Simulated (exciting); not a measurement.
# The Be K edge of BeS: the core exciton

BeS, cubic, space group F4̄3m (No. 216); a = 4.850 Å. The absorbing Be atom has four S at 2.10 Å as nearest neighbours. The all-electron program exciting solved the Bethe–Salpeter equation for the Be K edge on PBEsol bands, with 13 empty bands on 6 × 6 × 6 k-points and a Lorentzian half width of 0.45 eV. The curves differ in how much of the interaction between the excited electron and the core hole they keep.

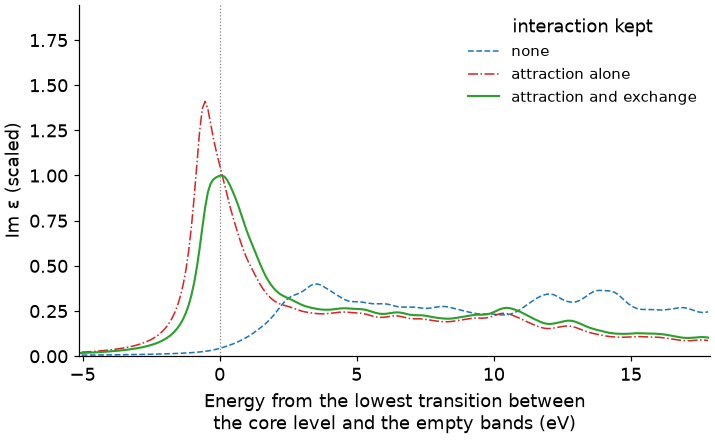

In the range drawn the curve without any interaction is highest at 3.5 eV, the one with the full interaction at 0.1 eV. Of the absorption drawn, the part below 3 eV rises from 12 to 49 %: the attraction between the electron and the hole moves weight down. The first bright line lies 0.5 eV below the plot's zero: there the electron is bound to the core hole, though the broadening merges the line with its neighbours. On 216 k-points such energies aren't converged. The exchange part pushes the other way: without it the part below 3 eV would be 55 %. The computed onset is no measured edge energy, so only energy differences are shown.

Wall times in the study that this comes from, which may hold more runs than are used here (exciting, PBEsol, LAPW, BeS, 2 atoms), on shared hosts:

| run | k-mesh | empty bands | hardware | runs | wall time |
| --- | --- | --- | --- | --- | --- |
| SCF | 5×5×5 | – | 2 MPI ranks of Arm Neoverse V1 | 2 | 12 s each |
| core-level BSE | 6×6×6 | 13 | 2 MPI ranks of Arm Neoverse V1 | 1 | 29 min |
| independent-particle core spectrum, from stored matrix elements | 6×6×6 | 13 | 2 threads of Arm Neoverse V1 | 1 | 1.5 s |
| core-level BSE without exchange, from stored matrix elements | 6×6×6 | 13 | 2 threads of Arm Neoverse V1 | 1 | 2.3 min |

Each time is that of one step. Some steps read the files of earlier runs, which need not all be listed here.
